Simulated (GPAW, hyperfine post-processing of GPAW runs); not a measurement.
# Ba2Fe2S2OF2: isotropic lines and sites in a paramagnetic 137Ba spectrum

Calculated values: DFT, revPBE+U, plane-wave PAW, GPAW setups, collinear spin, scalar-relativistic (GPAW), contact and point-dipole shifts scaled to 298 K with Θ = 0 K (a pure Curie law); spin-only moments, above the ordering temperature.

```xyz
9
Lattice="-2.0619 2.0619 9.5442 2.0619 -2.0619 9.5442 2.0619 2.0619 -9.5442" Properties=species:S:1:pos:R:3 pbc="T T T"
Ba    0.0000    0.0000    6.3773
Ba    0.0000    0.0000   12.7112
Fe    0.0000    2.0619    0.0000
Fe    2.0619    0.0000    0.0000
S     0.0000    0.0000   17.4259
S     0.0000    0.0000    1.6626
F     0.0000    2.0619    4.7721
F     2.0619    0.0000    4.7721
O     0.0000    0.0000    9.5442
```

137Ba MAS at 7.05 T (33.6 MHz), 20 kHz, 298 K; contact and dipolar shift alone, no orbital or quadrupolar part; lines under 1.5 % of the strongest are left out. NMR lines, with heights relative to the strongest:

| position (ppm) | intensity |
| --- | --- |
| 15596.3 | 1.8 |
| 16191.8 | 14 |
| 16787.4 | 95 |
| 17383.0 | 100 |
| 17978.5 | 38 |
| 18574.1 | 32 |
| 19169.6 | 6.5 |
| 19765.2 | 1.6 |

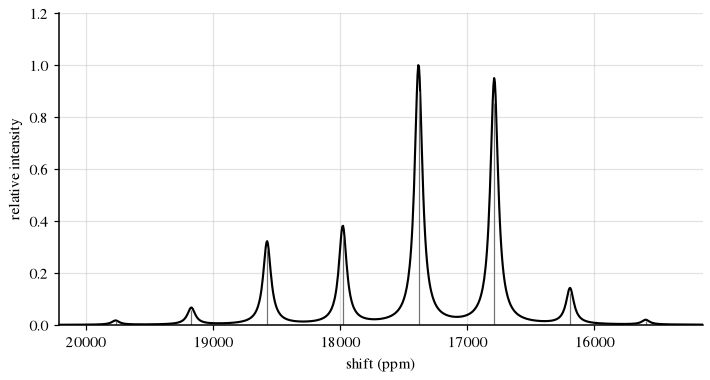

The NMR spectrum, broadened with Lorentzians of width 74 ppm; bars mark the lines.

Q: Find the isotropic shifts among the lines and assign them to the Ba sites.

Sidebands are spaced by 596 ppm (the spinning rate over the resonance of 33.6 MHz). An isotropic line need not be the tallest: it is the area-weighted centre of its own family of sidebands, and the one that stays put when the rate is changed. Isotropic shifts: 17383 ppm for atom 1 and the 1 atom equivalent to it (12 Fe through links of 78° (8), 90° (4) and 141° (8)), reduced anisotropy 1620 ppm.

Run time: 9.7 min on 4 MPI ranks of Arm Neoverse V2, shared host (GPAW, SCF, revPBE+U, spin-polarised, Ba2Fe2S2OF2, 9 atoms, k-mesh 6×6×6, cutoff 500 eV).

[Logs are printed without paths, hosts, clocks, repeated set-up lines and the standing remarks that a program may print on its own settings, such as how far it seeks lower states.]

[Hosts, paths, dates, database ids (printed as entryN), source tags and the programs' standing remarks are cut or masked in the printed files.]
